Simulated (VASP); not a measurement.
## Co2Si: energy above the fitted minimum against volume, fitted and tested on a withheld row

System: Co2Si, 8 Co and 4 Si in the cell, space group Pnma. From the study “A VASP study of Co2Si (LDA): structure first, properties next”.

Method: Birch-Murnaghan fit, LDA; plane waves and PAW (VASP 6.6.1). Only the typed magnetic starts were tried, so the magnetic ground state may differ and with it the other results. No search among competing phases was made, and a listed structure need not be the one stable at ambient conditions. All values are for a static lattice at zero temperature.

Computed values, one withheld:

```csv
volume (Å³/atom),energy above the fitted minimum (eV/atom)
9.3581,0.03875
9.5572,0.01737
9.7563,0.00478
9.9554,0.00007
10.155,0.00240
10.354,0.01089
10.553,?
```

What energy above the fitted minimum should the row at volume = 10.553 Å³/atom hold? Fit a suitable law to the other rows.

**Law.** Energy against volume follows the Birch–Murnaghan form, which is a polynomial in the Eulerian strain: third order, a cubic in t = (V/9.9554)^(−2/3) − 1. In symbols, E = c0 + c1 t + c2 t² + c3 t³, with energy above the fitted minimum in eV/atom.

**Fit.** Least squares on 6 rows gives c0 = 8.2762e-5, c1 = 0.0806541, c2 = 19.542 and c3 = 8.31526.

```csv
volume (Å³/atom),t,computed,fit,computed − fit
9.3581,0.042111,0.03875,0.038755,-0.000005
9.5572,0.027587,0.01737,0.017355,0.000015
9.7563,0.013559,0.00478,0.004790,-0.000010
9.9554,0,0.00007,0.000083,-0.000013
10.155,-0.013147,0.00240,0.002381,0.000019
10.354,-0.025832,0.01089,0.010897,-0.000007
```

The slope vanishes at t = -0.002066, so the minimum lies at V = 9.9554 × (1 + t)^(−3/2) = 9.986 Å³/atom. There B = V d²E/dV² = (4/9)(1 + t)² (d²E/dt²) / V = 277 GPa.

**Prediction.** At volume = 10.553 Å³/atom, t = -0.038118, so the law predicts 0.024942 eV/atom. The computed value is 0.02498 eV/atom, 0.000038 above the prediction. The row lies beyond the fitted rows, so this is an extrapolation. The miss is 3.1 times the rms residual of the fit, 0.000012.

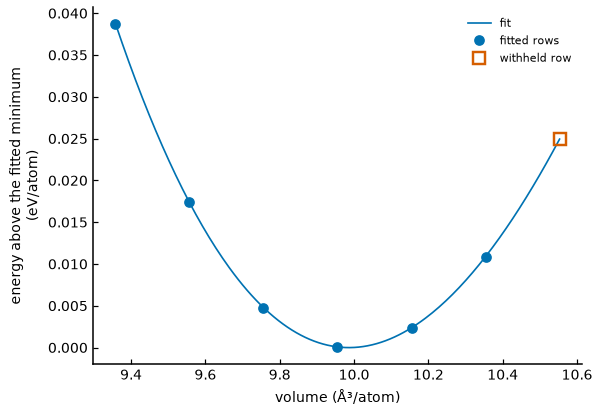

The rows, the fitted law and the withheld row.

Wall times in the study that this comes from, which may hold more runs than are used here (VASP, LDA, spin-polarised, Co2Si, 12 atoms, cutoff 400 eV), all on 8 MPI ranks of AMD EPYC 9R45 (Zen 5), shared host:

| run | k-mesh | runs | wall time |
| --- | --- | --- | --- |
| cell relaxation | 6×7×4 | 2 | 1.9 to 8.1 min each |
| SCF | 6×7×4 | 8 | 75 s to 1.7 min each |
| SCF and bands | 6×7×4 | 1 | 3.4 min |
| SCF and DOS | 8×11×6 | 1 | 3.1 min |

[Lines on the potential files, build, host, timing and source positions are cut from VASP's logs without a mark.]

[Logs are printed without paths, hosts, clocks, repeated set-up lines and the standing remarks that a program may print on its own settings, such as how far it seeks lower states.]

[Hosts, paths, dates, database ids (printed as entryN), source tags and the programs' standing remarks are cut or masked in the printed files.]

[A measured line is paired with the nearest computed mode of its activity, which favours agreement.]

[In band tables of VASP the shares of atoms and orbitals are scaled to a sum of 1 inside the atoms' spheres.]
